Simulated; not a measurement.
# Na on the Mg site in MgO: how the atoms around it move

Na on the Mg site in MgO, a crystal with space group Fm3̄m: charge state −1, in a supercell of 54 atoms. The atoms were relaxed with PBEsol.

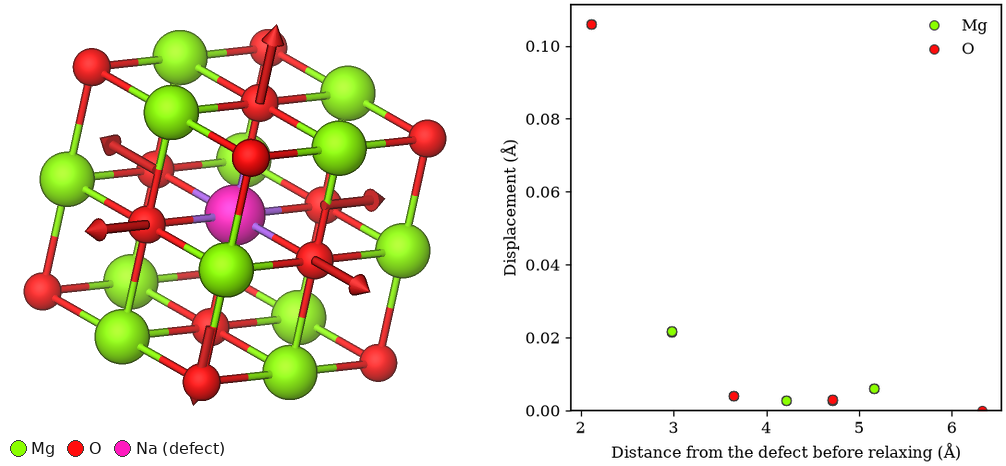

Left: the surroundings of the defect before relaxing, with arrows 14 times as long as the displacements. Right: how far each other atom moves.

The nearest neighbours of the Na atom are six O. Their distance from it grows from 2.11 to 2.21 Å on average. The largest displacement of another atom is 0.11 Å; beyond 4.5 Å, half the shortest distance between a defect and its periodic image, no atom moves by more than 0.01 Å.

Run time: 16 s on 4 threads of Arm Neoverse V1, shared host (relaxation of atoms, PBEsol, NaMg26O27, 54 atoms, charge -1, k-mesh 1×1×1, cutoff 420 eV).
